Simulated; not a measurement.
Single-point calculation of Te

System: Te (Pmma, 4 atoms in the cell).
Method: DFT r2SCAN, scalar-relativistic, plane waves, PAW, no spin polarisation.

The structure derives from a Materials Project entry. It belongs to a series of runs on one base structure; here: structure listed in a database for this formula (Pmma, No. 51). Figures and captions count atoms from 1; the log counts them from 0 in places.

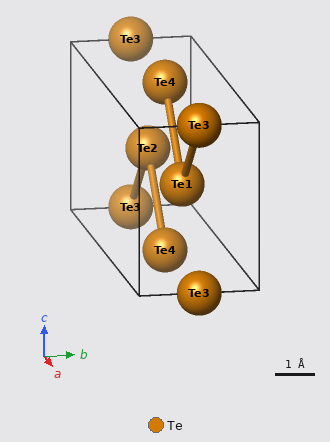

Figure 1. The structure as given in the input (ball-and-stick view of the cell of the calculation, seen slightly off an axis; atoms are numbered from 1 in the order of the input).

## The input
```yaml
crystal:
  lattice:
    - [9.21401589, 0.0, 0.0]
    - [0.0, 3.15220164, 0.0]
    - [0.0, 0.0, 4.4566412]
  atoms:
    - { symbol: Te, position: [0.75, 0.5, 0.5206231] }
    - { symbol: Te, position: [0.25, 0.5, 0.4793769] }
    - { symbol: Te, position: [0.0, 0.5, 0.0] }
    - { symbol: Te, position: [0.5, 0.5, 0.0] }
basis:
  ecutwfc: 500
kpoints:
  mp_grid: { grid: [2, 6, 4] }
hamiltonian:
  xc: r2scan
scf:
  occupations: { method: gaussian, width: 0.1 }
  lower_state_search: "off"
output:
  forces: true
  stress: true
  eigenvalues: true
```

Machine: 1 thread of an x86-64 CPU, shared host.

## Output
```
Engine: dft, x86_64-unknown-linux-gnu
Pseudopotentials: kind: paw
Pseudopotential: Te, paw, valence charge 16, recommended cutoff 500 eV (meta_gga), Te.paw
Functional definition: r2SCAN
  parameter k0 = 0.174
  parameter k1 = 0.065
  parameter a1 = 4.9479
  exchange = r2scan_x(k0 = k0, k1 = k1, a1 = a1)
  correlation = r2scan_c
Crystal: 4 atoms, lattice volume = 129.441 Å³
Basis set: ecut = 500 eV, 3267 PW (Γ), exchange–correlation on 288×96×144 points (64 copies of the dense FFT grid, shifted against one another)
Bands: 39, of which v1, the nominal top of the filled ones, is band 32 counted from 1 (31 counted from 0)
Symmetry: 8 space group operations
Space group: Pmma (ITA 51), of the structure as read, at distance tolerance 5.1e-5 Å
k-points: 24 of 48
Non-local potential: Te, projectors of the file, l = 0: 2, l = 1: 2, l = 2: 2, l = 3: 2
PAW form: soft (Blöchl's): semilocal exchange-correlation on the pseudo side does not see the compensation charge
PAW frozen core: Te, regenerated for the run's functional (the file was generated under x = pbe(κ = 0.804, μ = 0.2195149727645171), c = pbe(β = 0.06672455060314922))
PAW one-centre angular grid: Te, 590 points (default); XC on 160 Gauss nodes
Initial density: superposition of atomic densities (neutral atoms: chi_scale 0, normalization atom), corrected by the library's trained network
Initial wavefunctions: pseudopotential atomic-orbital guess
Functional: x = r2scan, c = r2scan; τ floored in thin density (d = 2e-4 eV/Å³)
SCF iter   1: F=-27978.735850 eV  HF=-27978.719243 eV  |F-HF|=1.66e-2  |Δ(HF+E_count)|=         —  Δρ=2.44e-3  dr2=6.03e-3  dr2_τ=7.79e-4  ethr=1.77e-3  ⟨swp⟩=7.9  Hψ=4088  notcnv=0  defer=2
preconditioner: auto → LDOS  [metal: Δε(μ)=0.044 eV  Ē_g=9.332 eV  σ=0.100 eV  W_gap=0.24  n_scr=26 (ndim 8)  ℏωp=16.0 eV  f_vac=0.020  D(μ)=4.43/eV (n_scr^D=34)  β→1.0]
SCF iter   2: F=-27978.733896 eV  HF=-27978.733541 eV  |F-HF|=3.55e-4  |Δ(HF+E_count)|=   1.43e-2  Δρ=5.90e-4  dr2=3.41e-4  dr2_τ=1.29e-5  ethr=9.43e-6  ⟨swp⟩=2.9  Hψ=2169  notcnv=0  defer=35
SCF iter   3: F=-27978.733930 eV  HF=-27978.734005 eV  |F-HF|=7.55e-5  |Δ(HF+E_count)|=   4.64e-4  Δρ=2.88e-4  dr2=1.18e-4  dr2_τ=3.69e-6  ethr=5.32e-7  ⟨swp⟩=2.0  Hψ=1733  notcnv=0  defer=35
SCF iter   4: F=-27978.733979 eV  HF=-27978.733984 eV  |F-HF|=5.72e-6  |Δ(HF+E_count)|=   2.08e-5  Δρ=1.14e-4  dr2=1.62e-5  dr2_τ=6.59e-7  ethr=1.84e-7  ⟨swp⟩=2.0  Hψ=1733  notcnv=0  defer=35
SCF iter   5: F=-27978.733983 eV  HF=-27978.733983 eV  |F-HF|=1.23e-7  |Δ(HF+E_count)|=   1.12e-6  Δρ=2.61e-5  dr2=8.97e-7  dr2_τ=1.11e-8  ethr=2.52e-8  ⟨swp⟩=2.0  Hψ=1581  notcnv=0  defer=35
SCF iter   6: F=-27978.733984 eV  HF=-27978.733984 eV  |F-HF|=1.48e-8  |Δ(HF+E_count)|=   3.81e-7  Δρ=5.95e-6  dr2=4.26e-8  dr2_τ=6.76e-10  ethr=1.56e-10  ⟨swp⟩=10.4  Hψ=4520  notcnv=0
SCF 1 converged in 6 iterations: F = -27978.733984 eV  dr2 = 4.26e-8
  greatest PAW one-centre occupation: 0.997 electrons in one spin orbital (limit 2), on the Te atom at site 3 (counted from 0), in its partial waves of l = 2
SCF converged after 6 iterations
Free energy (F): -27978.733984 eV
Harris-Foulkes:  -27978.733984 eV  (|F-HF|=1.48e-8)
Internal energy: -27978.711503 eV  (E = F + TS)
E sigma→0 (E₀):  -27978.722743 eV
Entropy (-TS):   -0.022481 eV (-5.620 meV/atom)
Fermi energy:    9.449755 eV
--- Per-component energies (eV) ---
  E_band       = -1072.776458
  E_kinetic    = 718.465172
  E_local      = -4814.183384  (includes V_loc(G=0)·N_el)
  E_nonlocal   = -1242.635143
  E_hartree    = 3122.989849
  E_xc         = -459.142213
  E_vxc        = -445.279380  (∫ρ·V_xc dr)
  E_paw        = -18744.032886  (= ΣΔE_a)
  E_vpaw       = -1562.667638  (= ΣTr[D̂ρ^β])
  E_aug_tail   = -0.000148  (compensation charges beyond the density's cutoff)
  E_vtau       = 27.546373  (kinetic-family band-sum trace: ∫τ·v_τ [+ j·A + Jᵃ·Aᵃ] dr)
  E_ewald      = -6561.312172
  E_core_change = 1.139422  (= ΣΔE_core)
  E_smearing   = -0.022481  (= −TS)
  E_closure    = 0.000000  (closes the sum)
  Σ components = -27978.733984   (vs F -27978.733984, Δ=0.00e0)
--- Forces (eV/Å), atoms counted from 1 ---
  atom   1  Te     0.00000000     0.00000000     0.23940021
  atom   2  Te    -0.00000000    -0.00000000    -0.23940021
  atom   3  Te     0.00000000     0.00000000     0.00000000
  atom   4  Te     0.00000000    -0.00000000     0.00000000
  max |Σ_I F_I| component: 1.89e-29 eV/Å
--- Stress (GPa, compression-positive) ---
       -1.077454      -0.000000      -0.000000
       -0.000000       2.946876       0.000000
       -0.000000       0.000000      -0.890372
  P = ⅓ Tr σ = 0.3264 GPa (3.264 kbar)
--- Band table (eV; the first three rows and the last of 24) ---
  k-point 0: bands = ["-28.9657", "-28.9614", "-28.9372", "-28.9259", "-28.9146", "-28.9133", "-28.9100", "-28.8952", "-28.8879", "-28.8858", "-28.8795", "-28.8743", "-28.8735", "-28.8734", "-28.8725", "-28.8678", "-28.8613", "-28.8600", "-28.8588", "-28.8222", "-4.8915", "-3.4638", "-3.4634", "-1.2048", "4.4890", "4.8548", "6.7590", "6.7752", "6.9712", "6.9923", "10.4728", "10.6544", "10.9246", "11.8461", "12.1526", "12.1551", "13.7371", "15.6875", "15.8790"]
  k-point 1: bands = ["-28.9638", "-28.9618", "-28.9402", "-28.9287", "-28.9144", "-28.9137", "-28.9007", "-28.8900", "-28.8886", "-28.8858", "-28.8792", "-28.8751", "-28.8731", "-28.8723", "-28.8676", "-28.8641", "-28.8628", "-28.8608", "-28.8603", "-28.8365", "-4.5051", "-3.2910", "-3.2859", "-1.9603", "4.1462", "4.1929", "5.0900", "5.3556", "8.8335", "8.8610", "10.1436", "10.1741", "11.2681", "12.2475", "12.2478", "13.2642", "13.5131", "16.7122", "17.4243"]
  k-point 2: bands = ["-28.9632", "-28.9627", "-28.9373", "-28.9361", "-28.9143", "-28.9141", "-28.8878", "-28.8872", "-28.8814", "-28.8797", "-28.8737", "-28.8734", "-28.8730", "-28.8726", "-28.8708", "-28.8676", "-28.8629", "-28.8603", "-28.8603", "-28.8599", "-3.5119", "-3.4077", "-3.0831", "-2.9639", "3.0996", "3.1137", "6.5613", "6.5766", "6.7585", "6.7589", "11.9446", "11.9609", "12.0853", "12.1958", "12.3479", "12.4654", "17.2420", "17.3261", "17.6960"]
  k-point 23: bands = ["-28.9360", "-28.9360", "-28.9138", "-28.9138", "-28.9091", "-28.9091", "-28.8946", "-28.8946", "-28.8824", "-28.8824", "-28.8814", "-28.8814", "-28.8731", "-28.8731", "-28.8683", "-28.8683", "-28.8479", "-28.8479", "-28.8325", "-28.8325", "-1.3615", "-1.3615", "-1.0273", "-1.0273", "4.3262", "4.3262", "4.5497", "4.5497", "5.7472", "5.7472", "5.9545", "5.9545", "11.4585", "11.4585", "11.7665", "11.7665", "12.7166", "12.7166", "12.7512"]
```

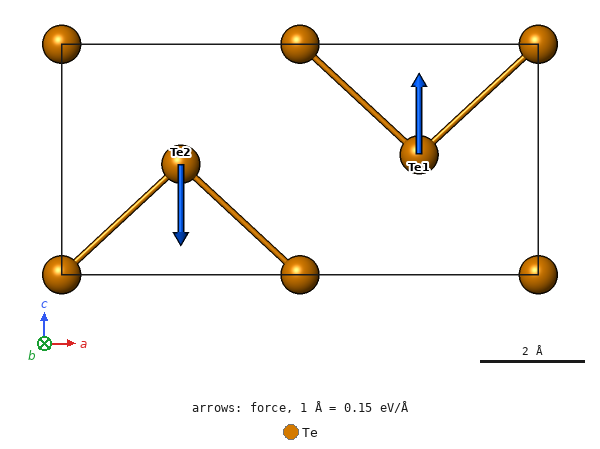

Figure 2. Forces on the atoms as blue arrows (ball-and-stick view of the cell of the calculation, along the b axis; atoms are numbered from 1 in the order of the input). The largest act on Te1, Te2 (0.24 eV/Å). The geometry is not a stationary point of this energy.

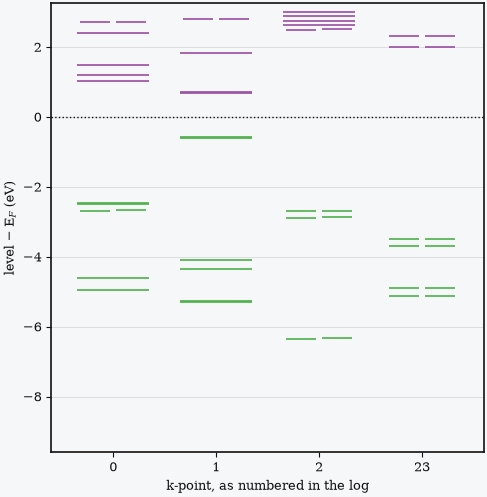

Figure 3. Kohn–Sham levels near the Fermi level (dotted) at the few k-points that the log prints; levels within 0.02 eV of each other stand side by side. The system is metallic on the full mesh.

## Summary

| quantity | value |
| --- | --- |
| outcome | converged |
| space group (tolerance 0.01 Å) | Pmma (51) |
| electrons treated | 64 |
| free energy | −27978.7340 eV |
| Fermi energy | 9.450 eV |
| gap on the k-point mesh | none (metallic) |
| pressure | 0.33 GPa |
| largest force (length of the vector) | 0.239 eV/Å |
| wall time | 12 s |
| peak memory | 0.74 GiB |
